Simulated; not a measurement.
## Single-point calculation, with input and output: AlF$_{4}$

The run: single-point calculation of AlF$_{4}$, multiplicity 2. Method and program: UKS LC-wPBE with omega 0.3 1/bohr/def2-TZVPD.

The geometry comes from this level: r2SCAN-D4/def2-SVPD.

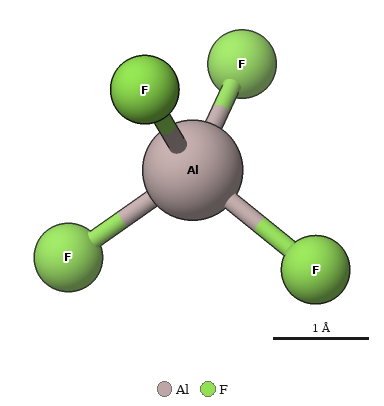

The structure (ball-and-stick view, seen at a tilt). Sticks mark near contacts. Bond lengths as drawn: Al–F 1.71 Å.

Key numbers:

| quantity | value |
| --- | --- |
| outcome | converged |
| total energy | −17463.4447 eV |
| ⟨S²⟩ | 0.755 |
| SCF solution under orbital rotations | stable |
| HOMO (either spin) | −13.95 eV |
| LUMO (either spin) | −8.56 eV |
| hardware | 4 threads of Arm Neoverse V2, 23 GiB of memory available, shared host |
| wall time | 7.5 s (CPU time 27 s) |
| peak memory | 0.6 GiB |

Input:
```yaml
crystal:
  periodic: [false, false, false]
  atoms:
    - {symbol: Al, position_ang: [0.000004, -0.000004, -0.000003]}
    - {symbol: F, position_ang: [0.010774, -0.018090, 1.712339]}
    - {symbol: F, position_ang: [1.611008, 0.010588, -0.580611]}
    - {symbol: F, position_ang: [-0.814663, 1.401808, -0.551186]}
    - {symbol: F, position_ang: [-0.807121, -1.394303, -0.580549]}
basis:
  gaussian: {orbitals: def2-TZVPD, initial_orbitals: start.molden}
magnetization: {spin_polarized: true, initial_magnetization: 1}
hamiltonian: {xc: {name: LC-wPBE, parameters: {omega: 0.3/bohr}}}
scf: {omitted_lower_state_checks: [starts]}
output: {orbitals: {seedname: orbitals}}
```

Command:
```bash
dft run in.yaml --threads 4 --pin off --events-out ev --progress --plain --max-ram 3916MiB
```

Log:
```
Functional definition: LC-wPBE
  name "LC-wPBE"
  cite "Vydrov & Scuseria, J. Chem. Phys. 125, 234109 (2006) doi:10.1063/1.2409292"
  cite "Heyd & Scuseria, J. Chem. Phys. 120, 7274 (2004) doi:10.1063/1.1668634"
  cite "Ernzerhof & Perdew, J. Chem. Phys. 109, 3313 (1998) doi:10.1063/1.476928"
  cite "Perdew, Burke & Ernzerhof, Phys. Rev. Lett. 77, 3865 (1996) doi:10.1103/PhysRevLett.77.3865"
  parent pbe
  parameter omega = 0.4/bohr
  exchange = pbe_x_sr(omega) + exact_x_lr(omega)
  correlation = pbe_c
  with omega = 0.3/bohr from the input
these checks for a lower state are left out or cut short: starts
1052 factors; their error is unknown
289 factors; integrals over basis functions are off by at most 2.5e-5 eV
mean field evaluation 1: about -17463.3324 eV, gradient 8.8e0 eV
mean field evaluation 2: about -17463.4458 eV, gradient 1.2e-1 eV
mean field evaluation 4: about -17463.4447 eV, gradient 1.3e-4 eV
mean field evaluation 8: about -17463.4447 eV, gradient 1.7e-5 eV
mean field -17463.44468200 eV, -641.7697549154 hartree, gradient 7.6e-6 eV, S^2 0.754776; 0 other end points of the search recorded, 0 dependent functions left out
reference -17463.44468202 eV, -641.7697549161 hartree; 25, 24 occupied and 178, 179 virtual orbitals, 1052 factors
Total energy: -17463.44468202 eV, -641.7697549161 hartree
Checks for a lower state left out: starts
```

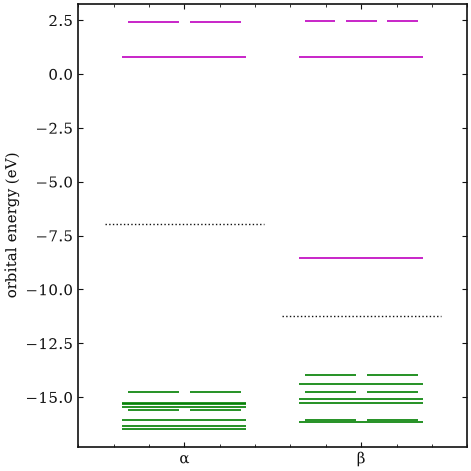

Orbital energies near the frontier for α and β spins; the dotted line parts filled from empty levels, and levels within 0.02 eV of each other stand side by side. α: highest filled −14.75 eV, lowest empty 0.79 eV, 15.54 eV apart; β: highest filled −13.95 eV, lowest empty −8.56 eV, 5.39 eV apart.
